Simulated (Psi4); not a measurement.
# C3H3N (SMILES C=CC#N): DSD-PBEP86/6-311+G(d,p) (density fitting for correlation)

What is the energy change on altering one bond length of C3H3N at DSD-PBEP86/6-311+G** (density fitting for correlation)? 

The calculation is run with Psi4 1.11.

**Experimental background.**

Vinyl cyanide (C₃H₃N), free molecule: rotational constants, level spacings and dipole moment

Q: What are the rotational constants of the ground vibrational state?
A: For the main isotopologue in the gas, rotational spectroscopy gives A = 49850.69655 ± 0.00043 MHz, B = 4971.212565 ± 0.000037 MHz and C = 4513.828516 ± 0.000039 MHz, quoted from earlier work [1]. These constants include zero-point motion, whose effect is far larger than the stated uncertainties. A calculated equilibrium geometry therefore needs a vibrational correction before the comparison means anything at this precision.

Q: How do the constants change when the molecule vibrates?
A: Coupled fits to laboratory spectra, largely broadband and taken at room temperature, show shifts in both directions [1]. In the ν₁₀ state all three constants fall, to A = 49550.03 ± 0.63, B = 4965.6692 ± 0.0098 and C = 4509.6228 ± 0.0013 MHz [1]. In the combination state ν₁₁ + ν₁₅ they rise, to 49890.72 ± 0.61, 4992.6723 ± 0.0070 and 4531.6029 ± 0.0013 MHz [1]. The largest changes are in A, which is 51864.336 ± 0.036 MHz in 2ν₁₅ but 47990.329 ± 0.047 MHz in 3ν₁₁ [1]. The ν₁₄ state lies between these two, at 50344.872 ± 0.021 MHz [1].

Q: Which vibrational energies are known from the same spectra?
A: Perturbations in the rotational spectrum fix the spacings between interacting levels very closely. The ν₁₁ + ν₁₅ level lies 2.391494 ± 0.000005 cm⁻¹ above ν₁₀, and 2ν₁₁ + ν₁₅ lies 6.44502 ± 0.00003 cm⁻¹ above ν₁₀ + ν₁₁ [1]. Above 2ν₁₅, ν₁₄ follows at 18.31812 ± 0.00002 cm⁻¹ and 3ν₁₁ at 23.16415 ± 0.00003 cm⁻¹ [1]. These are differences between anharmonic levels, not fundamental frequencies. Harmonic calculations can easily err by more than the smaller gaps, and may even reverse the order of the levels.

Q: What is the dipole moment?
A: The larger component, μₐ, is 3.815 ± 0.012 D from earlier laboratory work [2]. The smaller one, μ_b, is less settled: laboratory determinations quoted from 1985 and 2011 gave 0.894 ± 0.068 D and 0.687 ± 0.008 D [2]. Relative intensities of a-type and b-type lines from the cold interstellar cloud TMC-1 give 0.80 ± 0.03 D, with μₐ held at the laboratory value [2].

Q: Which value of μ_b suits a comparison best?
A: The astronomical study finds that the previously derived μ_b cannot reproduce its b-type intensities [2]. Its own result lies between the 1985 and 2011 values, and differs from the 2011 one by more than the combined uncertainties. Until the disagreement is resolved, a calculated μ_b is better set against the range of these three values than against the one with the smallest stated error.

Sources

[1] "Laboratory Characterization and Astrophysical Detection of Vibrationally Excited States of Vinyl Cyanide in Orion-KL" (2014, arXiv:1407.4363)
[2] "CN and CCH derivatives of ethylene and ethane: Confirmation of the detection of CH$_3$CH$_2$CCH in TMC-1" (2024, arXiv:2404.07585)

This is context; the session makes no direct comparison.

## (1) Starting point

C3H3N has 7 atoms, charge 0, and is taken as a singlet. As SMILES, `C=CC#N`. The shape is that of a PBE0-D4/def2-TZVP optimisation.

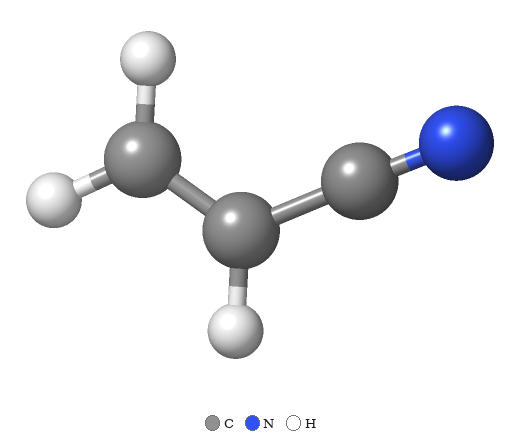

Viewed from a chosen angle; carbon grey, nitrogen blue, hydrogen white.

## (2) The energy at DSD-PBEP86/6-311+G(d,p) (density fitting for correlation)

c3h3n.json reads:

```json
{
 "schema_name": "qcschema_input",
 "schema_version": 1,
 "molecule": {
  "schema_name": "qcschema_molecule",
  "schema_version": 2,
  "symbols": ["C", "C", "C", "N", "H", "H", "H"],
  "geometry": [-1.02203948, 1.56762231, -0.66246239, 0.70218443, 0.19883698, 0.54690564, 0.7810616, -2.48665281, 0.41352877, 0.87894942, -4.65959219, 0.33142017, -2.46539339, 0.69294367, -1.82037318, -1.02139697, 3.60826196, -0.51496927, 2.14663439, 1.07856119, 1.70595026],
  "molecular_charge": 0,
  "molecular_multiplicity": 1,
  "fix_symmetry": "c1"
 },
 "driver": "energy",
 "model": {
  "method": "dsd-pbep86",
  "basis": "6-311+G**"
 },
 "keywords": {
  "puream": true,
  "e_convergence": 1e-09,
  "d_convergence": 1e-08,
  "scf_type": "pk",
  "dft_radial_points": 99,
  "dft_spherical_points": 590,
  "num_frozen_docc": 4
 }
}
```

On the command line:

```console
$ psi4 --qcschema c3h3n.json -n 1 --memory 2200MB
```

stdout:

```text
[...]
  Running in c1 symmetry.
[...]
  Nuclear repulsion =   90.529370688285738
[...]
  Multiplicity = 1
[...]
  Nalpha       = 14
  Nbeta        = 14
[...]
    Number of basis functions: 106
[...]
   @RKS iter   1:  -170.10103636216232   -9.37187e-01   4.63825e-03 DIIS/ADIIS
[...]
   @RKS iter  12:  -170.22122318535261   -2.28226e-11   6.00228e-09 DIIS
[...]
    Orbital Energies [Eh]
    ---------------------
    Doubly Occupied:
       1A    -15.141387     2A    -10.922219     3A    -10.909998
       4A    -10.909125     5A     -1.131106     6A     -1.015122
       7A     -0.817609     8A     -0.672469     9A     -0.608624
      10A     -0.533144    11A     -0.498130    12A     -0.484355
      13A     -0.436458    14A     -0.371424
[...]
  @RKS Final Energy:  -170.22122318535261
   => Energetics <=
    Nuclear Repulsion Energy =             90.5293706882857379
    One-Electron Energy =                -407.6637197281381759
    Two-Electron Energy =                 153.8053358604981327
    DFT Exchange-Correlation Energy =      -6.8922100059982956
    Empirical Dispersion Energy =           0.0000000000000000
    VV10 Nonlocal Energy =                  0.0000000000000000
    Total Energy =                       -170.2212231853526134
[...]
 Multipole Moments:
 ------------------------------------------------------------------------------------
     Multipole            Electronic (a.u.)      Nuclear  (a.u.)        Total (a.u.)
 ------------------------------------------------------------------------------------
 L = 1.  Multiply by 2.5417464519 to convert [e a0] to [Debye]
 Dipole X            :          0.9123486           -1.1285732           -0.2162246
 Dipole Y            :         -2.9329534            4.5956901            1.6627367
 Dipole Z            :          0.4809738           -0.5253293           -0.0443556
 Magnitude           :                                                    1.6773234
[...]
```

The result, in JSON:

```text
{
 "driver": "energy",
 "model": {
  "method": "dsd-pbep86",
  "basis": "6-311+G**"
 },
 "success": true,
 "return_result": -170.5271167960526,
 "properties": {
  "calcinfo_nbasis": 106,
  "calcinfo_nmo": 106,
  "calcinfo_nalpha": 14,
  "calcinfo_nbeta": 14,
  "calcinfo_natom": 7,
  "nuclear_repulsion_energy": 90.52937068828574,
  "return_energy": -170.5271167960526,
  "scf_one_electron_energy": -407.6637197281382,
  "scf_two_electron_energy": 153.80533586049813,
  "scf_xc_energy": -6.892210005998296,
  "scf_dipole_moment": [-0.21622464175614997, 1.6627366825774033, -0.04435555670875496],
  "scf_total_energy": -170.2212231853526,
  "scf_iterations": 12
 }
}
```

It took 14 s on 1 thread of AMD EPYC 9R45 (Zen 5), shared host; peak memory 0.98 GiB.

## (3) The distorted shape

input.in reads:

```
memory 2200 mb

molecule molecule1 {
  0 1
  C
  C 1 r2
  C 2 r3 1 a3
  N 3 r4 1 a4 2 d4
  H 1 r5 2 a5 3 d5
  H 1 r6 5 a6 2 d6
  H 2 r7 3 a7 1 d7

  r2 = 1.7279
  r3 = 1.423464
  a3 = 122.7037
  r4 = 1.151856
  a4 = 149.45588
  d4 = -179.9989
  r5 = 1.083081
  a5 = 121.57348
  d5 = -0.00475
  r6 = 1.082677
  a6 = 117.85583
  d6 = -179.99976
  r7 = 1.084973
  a7 = 115.83174
  d7 = 179.99701
  symmetry c1
}

set {
  puream true
  e_convergence 1e-09
  d_convergence 1e-08
  scf_type pk
  dft_radial_points 99
  dft_spherical_points 590
  num_frozen_docc 4
}

result, w = energy("dsd-pbep86/6-311+G**", return_wfn=True)
print_variables()
```

On the command line:

```console
$ psi4 input.in input.out -n 1
```

input.out:

```text
[...]
  Running in c1 symmetry.
[...]
  Nuclear repulsion =   84.578610505596700
[...]
  Multiplicity = 1
[...]
  Nalpha       = 14
  Nbeta        = 14
[...]
    Number of basis functions: 106
[...]
   @RKS iter   1:  -170.00299401640339   -1.29547e+00   4.33380e-03 ADIIS/DIIS
[...]
   @RKS iter  14:  -170.11708087893027   -4.20641e-12   2.51187e-09 DIIS
[...]
    Orbital Energies [Eh]
    ---------------------
    Doubly Occupied:
       1A    -15.143051     2A    -10.972237     3A    -10.969393
       4A    -10.913281     5A     -1.131243     6A     -0.946210
       7A     -0.841830     8A     -0.647406     9A     -0.574646
      10A     -0.547741    11A     -0.502805    12A     -0.473523
      13A     -0.431308    14A     -0.320187
[...]
  @RKS Final Energy:  -170.11708087893027
   => Energetics <=
    Nuclear Repulsion Energy =             84.5786105055966999
    One-Electron Energy =                -395.6668266044494544
    Two-Electron Energy =                 147.8045013679997908
    DFT Exchange-Correlation Energy =      -6.8333661480773245
    Empirical Dispersion Energy =           0.0000000000000000
    VV10 Nonlocal Energy =                  0.0000000000000000
    Total Energy =                       -170.1170808789302669
[...]
 Multipole Moments:
 ------------------------------------------------------------------------------------
     Multipole            Electronic (a.u.)      Nuclear  (a.u.)        Total (a.u.)
 ------------------------------------------------------------------------------------
 L = 1.  Multiply by 2.5417464519 to convert [e a0] to [Debye]
 Dipole X            :          0.0000318           -0.0000577           -0.0000259
 Dipole Y            :         -1.9272838            3.1929173            1.2656336
 Dipole Z            :          2.7327570           -3.9835261           -1.2507691
 Magnitude           :                                                    1.7793964
[...]
```

It took 15 s on 1 thread of AMD EPYC 9R45 (Zen 5), shared host; peak memory 0.96 GiB.

## (4) Outcome

Level: DSD-PBEP86/6-311+G** (density fitting for correlation), 4 core orbitals frozen.

```
                                                         quantity          value
                                        first shape: total energy  -170.52712 Eh
                   first shape: HOMO energy (SCF part's orbitals)      -10.11 eV
                   first shape: LUMO energy (SCF part's orbitals)        0.42 eV
                 first shape: HOMO–LUMO gap (SCF part's orbitals)       10.53 eV
                                    distorted shape: total energy  -170.44222 Eh
               distorted shape: HOMO energy (SCF part's orbitals)       -8.71 eV
               distorted shape: LUMO energy (SCF part's orbitals)       -1.19 eV
             distorted shape: HOMO–LUMO gap (SCF part's orbitals)        7.52 eV
energy change with the C1–C2 bond stretched from 1.329 to 1.728 Å       2.310 eV
```

With the C1–C2 bond stretched from 1.329 to 1.728 Å the energy rises by 2.31 eV (53 kcal/mol). The first shape isn't relaxed at this level, so the change isn't measured from a minimum.
